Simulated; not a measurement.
# V_C(1) in SiC: formation energy and charge states

A C vacancy (V_C(1)) in SiC (P6₃mc), in a supercell of 108 atoms, by r²SCAN. The number in brackets tells inequivalent sites apart, in the order of the run's input. Zero on the horizontal axis is the valence edge.

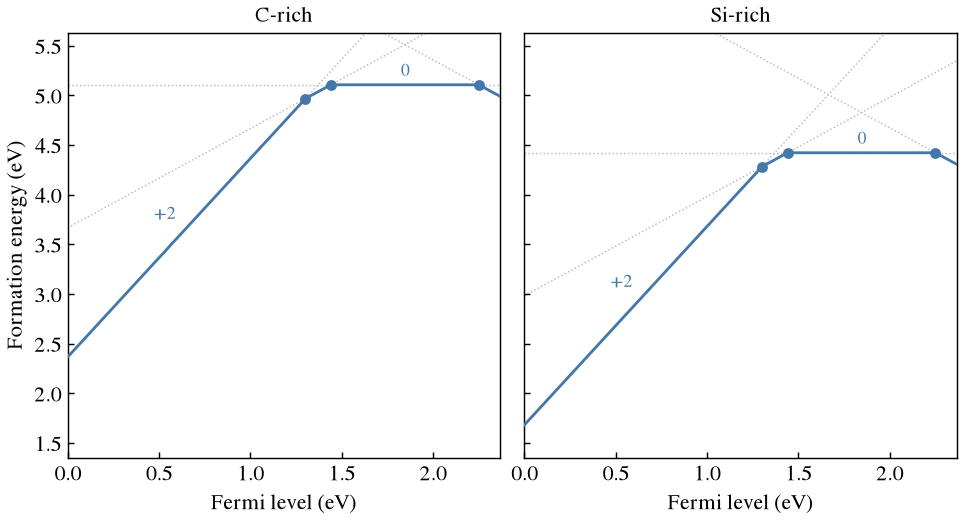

As the Fermi level rises through the gap, the lowest state goes +2 → +1 → 0 → −1. The transition levels are ε(+2/+1) = 1.30 eV, ε(+1/0) = 1.44 eV and ε(0/−1) = 2.25 eV, counted from the valence edge. ε(0/−1) lies so close to a band edge that a cell of 108 atoms can't tell it from a shallow level. The range of +1 is narrower than the shift that the finite-size corrections give these levels, so it is uncertain. Going from C-rich to Si-rich conditions lowers all formation energies by 0.68 eV and leaves the transition levels where they are. Dotted lines continue the other charge states. Each limit is set by that element alone; where another compound of these elements is stable, the true range is narrower. Charge states from +2 to −2 were run. In charge state −2 carriers would sit in a band of the host, so it is left out. Charged states carry corrections for the periodic images and the potential's zero, of up to 0.41 eV. The gap is 2.37 eV in r²SCAN, as a rule still less than the measured one.

Values given without a source come from calculations.

Wall times in the study that this comes from, which may hold more runs than are used here, all on 4 threads of Arm Neoverse V2, shared host:

| run | level | formula | atoms | charge | k-mesh | cutoff | runs | wall time |
| --- | --- | --- | --- | --- | --- | --- | --- | --- |
| SCF | r2SCAN | SiC | 12 | 0 | 10×10×2 | 500 eV | 1 | 4.2 s |
| SCF | r2SCAN | SiC | 108 | 0 | 1×1×1 | 500 eV | 1 | 21 s |
| relaxation of atoms | r2SCAN | SiC | 108 | 0 | 1×1×1 | 500 eV | 2 | 71 s to 2.3 min each |
| relaxation of atoms | r2SCAN | Si54C53 | 107 | -2 to +2 | 1×1×1 | 500 eV | 3 | 2.6 to 6.3 min each |
| relaxation of atoms | r2SCAN, spin-polarised | Si54C53 | 107 | -2 to +1 | 1×1×1 | 500 eV | 3 | 7.9 to 28 min each |
| relaxation of atoms and bands | r2SCAN | SiC | 12 | 0 | 3×3×1 | 500 eV | 1 | 59 s |
| SCF, from a saved state | r2SCAN | Si54C53 | 107 | -2 to +2 | 2×2×2 | 500 eV | 8 | 2.2 to 3 min each |
| SCF and fields at the nuclei, from a saved state | r2SCAN, spin-polarised | Si54C53 | 107 | -2 to +1 | 2×2×2 | 500 eV | 3 | 7.2 to 9.2 min each |
| SCF and bands | r2SCAN | SiC | 12 | 0 | 6×6×2 | 500 eV | 1 | 58 s |
| place-levels (post-processing) | r2SCAN | Si54C53 | 107 | 0 | – | – | 1 | 0.77 s |

Each time is that of one step. Some steps read the files of earlier runs, which need not all be listed here.
